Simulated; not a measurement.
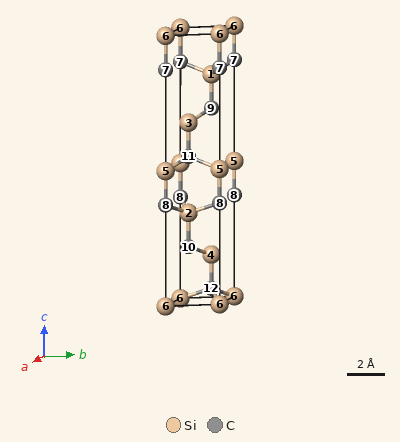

**Figure 1.** The structure as given in the input (ball-and-stick view of the cell of the calculation, seen slightly off an axis; atoms are numbered from 1 in the order of the input).

Single-point calculation, with input and output: SiC

The run: single-point calculation of SiC (P6₃mc, 12 atoms in the cell). Method and program: DFT r2SCAN, scalar-relativistic, plane waves, PAW, no spin polarisation.

The structure derives from a Materials Project entry. Figures and captions count atoms from 1; the log counts them from 0 in places.

What the program printed
```
Engine: dft, x86_64-unknown-linux-gnu
Pseudopotentials: kind: paw
Pseudopotential: Si, paw, valence charge 4, recommended cutoff 500 eV (meta_gga), Si.paw
Pseudopotential: C, paw, valence charge 4, recommended cutoff 500 eV (meta_gga), C.paw
Functional definition: r2SCAN
  parameter k0 = 0.174
  parameter k1 = 0.065
  parameter a1 = 4.9479
  exchange = r2scan_x(k0 = k0, k1 = k1, a1 = a1)
  correlation = r2scan_c
Crystal: 12 atoms, lattice volume = 123.766 Å³
Basis set: ecut = 500 eV, 3199 PW (Γ), exchange–correlation on 96×96×480 points (64 copies of the dense FFT grid, shifted against one another)
Bands: 36, of which v1, the nominal top of the filled ones, is band 24 counted from 1 (23 counted from 0)
Symmetry: 12 space group operations
Space group: P63mc (ITA 186), of the structure as read, at distance tolerance 5.0e-5 Å
k-points: 14 of 72
Non-local potential: Si, projectors of the file, l = 0: 2, l = 1: 2, l = 2: 2
Non-local potential: C, projectors of the file, l = 0: 2, l = 1: 2, l = 2: 1
PAW form: soft (Blöchl's): semilocal exchange-correlation on the pseudo side does not see the compensation charge
PAW frozen core: Si, regenerated for the run's functional (the file was generated under x = pbe(κ = 0.804, μ = 0.2195149727645171), c = pbe(β = 0.06672455060314922))
PAW frozen core: C, regenerated for the run's functional (the file was generated under x = pbe(κ = 0.804, μ = 0.2195149727645171), c = pbe(β = 0.06672455060314922))
PAW one-centre angular grid: Si, 302 points (default); XC on 160 Gauss nodes
PAW one-centre angular grid: C, 302 points (default); XC on 239 of its mesh's 2573 points in the sphere
Initial density: superposition of atomic densities (neutral atoms: chi_scale 0, normalization atom), corrected by the library's trained network
Initial wavefunctions: pseudopotential atomic-orbital guess
Functional: x = r2scan, c = r2scan; τ floored in thin density (d = 2e-4 eV/Å³)
SCF iter   1: F=—  HF=-5347.707878 eV  |F-HF|=—  |Δ(HF+E_count)|=         —  Δρ=5.89e-3  dr2=2.93e-2  dr2_τ=1.18e0  ethr=1.77e-3  ⟨swp⟩=7.0  Hψ=2675  notcnv=0  defer=10
preconditioner: auto → none  [insulator: Δε(μ)=2.335 eV  Ē_g=12.822 eV  σ=0.100 eV  W_gap=1.00  n_scr=10 (ndim 8)  ℏωp=23.1 eV  f_vac=0.000  D(μ)=0.00/eV (n_scr^D=0)  ε∞_Penn≈4.3]
SCF iter   2: F=—  HF=-5347.976527 eV  |F-HF|=—  |Δ(HF+E_count)|=   2.69e-1  Δρ=4.08e-3  dr2=1.12e-2  dr2_τ=2.30e-4  ethr=6.11e-5  ⟨swp⟩=2.0  Hψ=1024  notcnv=0  defer=96
SCF iter   3: F=—  HF=-5347.977917 eV  |F-HF|=—  |Δ(HF+E_count)|=   1.39e-3  Δρ=1.39e-3  dr2=7.11e-3  dr2_τ=1.73e-4  ethr=2.33e-5  ⟨swp⟩=2.0  Hψ=705  notcnv=0  defer=54
automatic band count: iteration 3 solves 33 bands in place of 36: the levels show a gap, and the empty bands left out lie too high to hold charge; the band table lists the bands solved (type scf.n_extra_bands for more)
SCF iter   4: F=—  HF=-5347.976764 eV  |F-HF|=—  |Δ(HF+E_count)|=   1.15e-3  Δρ=5.26e-4  dr2=1.25e-3  dr2_τ=3.23e-5  ethr=1.48e-5  ⟨swp⟩=2.3  Hψ=684  notcnv=0  defer=54
SCF iter   5: F=—  HF=-5347.976518 eV  |F-HF|=—  |Δ(HF+E_count)|=   2.46e-4  Δρ=1.27e-4  dr2=2.70e-5  dr2_τ=2.07e-6  ethr=2.60e-6  ⟨swp⟩=2.1  Hψ=593  notcnv=0  defer=54
SCF iter   6: F=—  HF=-5347.976468 eV  |F-HF|=—  |Δ(HF+E_count)|=   4.92e-5  Δρ=4.42e-5  dr2=1.23e-6  dr2_τ=7.37e-8  ethr=5.62e-8  ⟨swp⟩=2.2  Hψ=719  notcnv=0  defer=54
SCF iter   7: F=—  HF=-5347.976469 eV  |F-HF|=—  |Δ(HF+E_count)|=   6.11e-7  Δρ=1.33e-5  dr2=3.24e-7  dr2_τ=3.75e-9  ethr=2.56e-9  ⟨swp⟩=2.2  Hψ=694  notcnv=0  defer=54
SCF iter   8: F=-5347.976469 eV  HF=-5347.976469 eV  |F-HF|=3.15e-9  |Δ(HF+E_count)|=   1.44e-8  Δρ=5.79e-6  dr2=2.78e-8  dr2_τ=9.66e-10  ethr=2.08e-10  ⟨swp⟩=10.9  Hψ=2200  notcnv=0
SCF 1 converged in 8 iterations: F = -5347.976469 eV  dr2 = 2.78e-8
  greatest PAW one-centre occupation: 0.659 electrons in one spin orbital (limit 2), on the C atom at site 6 (counted from 0), in its partial waves of l = 0
```

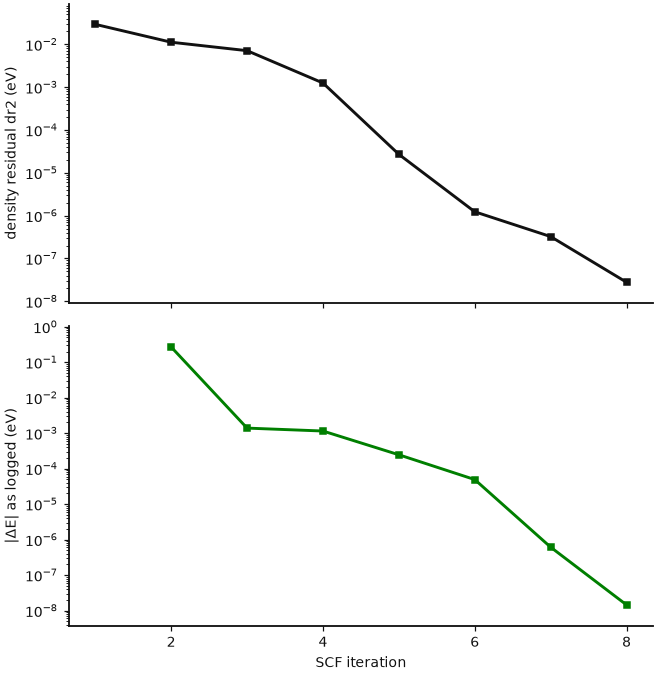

**Figure 2.** Convergence of the self-consistent field: density residual dr2 and size of the energy change against the SCF iteration. The residual falls at every step.

```
SCF converged after 8 iterations
Free energy (F): -5347.976469 eV
Harris-Foulkes:  -5347.976469 eV  (|F-HF|=3.15e-9)
Internal energy: -5347.976469 eV  (E = F + TS)
E sigma→0 (E₀):  -5347.976469 eV
Fermi energy:    10.643602 eV
--- Per-component energies (eV) ---
  E_band       = 154.427244
  E_kinetic    = 817.113403
  E_local      = -622.487633  (includes V_loc(G=0)·N_el)
  E_nonlocal   = 302.272579
  E_hartree    = 195.626581
  E_xc         = -608.430262
  E_vxc        = -712.221954  (∫ρ·V_xc dr)
  E_paw        = -3721.815873  (= ΣΔE_a)
  E_vpaw       = -54.930532  (= ΣTr[D̂ρ^β])
  E_aug_tail   = 0.000049  (compensation charges beyond the density's cutoff)
  E_vtau       = 33.426496  (kinetic-family band-sum trace: ∫τ·v_τ [+ j·A + Jᵃ·Aᵃ] dr)
  E_ewald      = -1709.648072
  E_core_change = -0.607240  (= ΣΔE_core)
  E_smearing   = -0.000000  (= −TS)
  E_closure    = 0.000000  (closes the sum)
  Σ components = -5347.976469   (vs F -5347.976469, Δ=0.00e0)
--- Forces (eV/Å), atoms counted from 1 ---
  atom   1  Si     0.00000000    -0.00000000     0.00534870
  atom   2  Si    -0.00000000     0.00000000     0.00534870
  atom   3  Si     0.00000000    -0.00000000     0.00442587
  atom   4  Si    -0.00000000     0.00000000     0.00442587
  atom   5  Si     0.00000000    -0.00000000    -0.00229898
  atom   6  Si     0.00000000     0.00000000    -0.00229898
  atom   7  C     -0.00000000     0.00000000    -0.00357472
  atom   8  C      0.00000000    -0.00000000    -0.00357472
  atom   9  C     -0.00000000     0.00000000    -0.00454488
  atom  10  C      0.00000000    -0.00000000    -0.00454488
  atom  11  C     -0.00000000     0.00000000     0.00064224
  atom  12  C      0.00000000    -0.00000000     0.00064224
  max |Σ_I F_I| component: 3.55e-6 eV/Å
--- Stress (GPa, compression-positive) ---
        0.472701      -0.000000       0.000000
       -0.000000       0.472701      -0.000000
        0.000000       0.000000       0.305652
  P = ⅓ Tr σ = 0.4170 GPa (4.170 kbar)
--- Band table (eV; the first three rows and the last of 14) ---
  k-point 0: bands = ["-6.8096", "-6.2685", "-6.2310", "-4.6914", "-4.6590", "-3.1720", "0.5591", "2.9438", "2.9882", "6.9191", "6.9505", "8.2475", "8.2475", "8.4441", "8.4441", "8.5588", "8.5588", "9.0502", "9.0502", "9.1359", "9.1359", "9.4167", "9.4515", "9.4515", "15.2102", "15.3873", "15.7953", "16.3126", "16.3579", "16.7306", "16.9058", "16.9058", "17.1524"]
  k-point 1: bands = ["-6.6686", "-6.6686", "-5.5703", "-5.5703", "-3.7048", "-3.7048", "1.3218", "1.3218", "4.9254", "4.9254", "8.3097", "8.3097", "8.3097", "8.3097", "8.6564", "8.6564", "8.7829", "8.7829", "8.7829", "8.7829", "9.3513", "9.3513", "9.3513", "9.3513", "15.2794", "15.2794", "16.0328", "16.0328", "16.7365", "16.7365", "17.0036", "17.0036", "17.0036"]
  k-point 2: bands = ["-6.3116", "-5.7791", "-5.7398", "-4.2309", "-4.1979", "-2.7659", "1.0091", "3.2209", "3.2639", "6.0030", "6.1502", "6.2478", "6.7872", "6.8429", "7.4706", "7.5998", "7.7637", "7.7983", "7.8543", "8.0705", "8.6530", "8.6946", "9.1001", "9.2037", "14.6833", "15.0878", "15.1822", "15.8991", "16.3920", "16.8554", "17.2216", "17.3490", "17.5865"]
  k-point 13: bands = ["-2.1782", "-2.1782", "-2.0516", "-2.0516", "-2.0160", "-2.0160", "1.7429", "1.7429", "1.9073", "1.9073", "2.3093", "2.3093", "3.4524", "3.4524", "4.0077", "4.0077", "4.4388", "4.4388", "6.2805", "6.2805", "6.7108", "6.7108", "7.1013", "7.1013", "13.5568", "13.5568", "14.2741", "14.2741", "15.4579", "15.4579", "17.4458", "17.4458", "18.7364"]
```

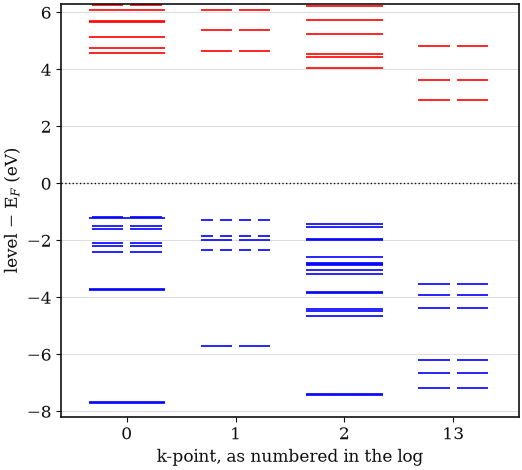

**Figure 3.** Kohn–Sham levels near the Fermi level (dotted) at the few k-points that the log prints; levels within 0.02 eV of each other stand side by side. Among these points the highest filled and lowest empty levels are 4.11 eV apart; the gap on the full mesh, 2.39 eV, has an edge at a point that isn't printed.

This output came from the following input.

Input
```yaml
crystal:
  lattice:
    - [3.07662101, 0.0, 0.0]
    - [-1.53831051, 2.66443195, 0.0]
    - [0.0, 0.0, 15.09808432]
  atoms:
    - { symbol: Si, position: [0.33333333, 0.66666667, 0.83298615] }
    - { symbol: Si, position: [0.66666667, 0.33333333, 0.33298615] }
    - { symbol: Si, position: [0.66666667, 0.33333333, 0.6665006] }
    - { symbol: Si, position: [0.33333333, 0.66666667, 0.1665006] }
    - { symbol: Si, position: [0.0, 0.0, 0.49972942] }
    - { symbol: Si, position: [0.0, 0.0, 0.99972942] }
    - { symbol: C, position: [0.0, 0.0, 0.87436641] }
    - { symbol: C, position: [0.0, 0.0, 0.37436641] }
    - { symbol: C, position: [0.33333333, 0.66666667, 0.70799678] }
    - { symbol: C, position: [0.66666667, 0.33333333, 0.20799678] }
    - { symbol: C, position: [0.66666667, 0.33333333, 0.54152164] }
    - { symbol: C, position: [0.33333333, 0.66666667, 0.04152164] }
basis:
  ecutwfc: 500
kpoints:
  mp_grid: { grid: [6, 6, 2] }
hamiltonian:
  xc: r2scan
scf:
  occupations: { method: gaussian, width: 0.1 }
output:
  forces: true
  stress: true
  eigenvalues: true
```

Launched with:
```bash
dft run input.yaml --threads 8 --pin off --max-ram 20480MiB --backend cpu --events-out ev --progress --plain --runs-dir out
```

Results in brief

```tsv
quantity	value
outcome	converged
space group (tolerance 0.01 Å)	P6₃mc (186)
electrons treated	48
free energy	−5347.9765 eV
Fermi energy	10.644 eV
gap on the k-point mesh	2.39 eV
pressure	0.42 GPa
largest force (length of the vector)	0.005 eV/Å
hardware	8 threads of AMD EPYC (Zen 3), 189 GiB of memory available, shared host
wall time	5.7 s (CPU time 28 s)
peak memory	0.72 GiB
```
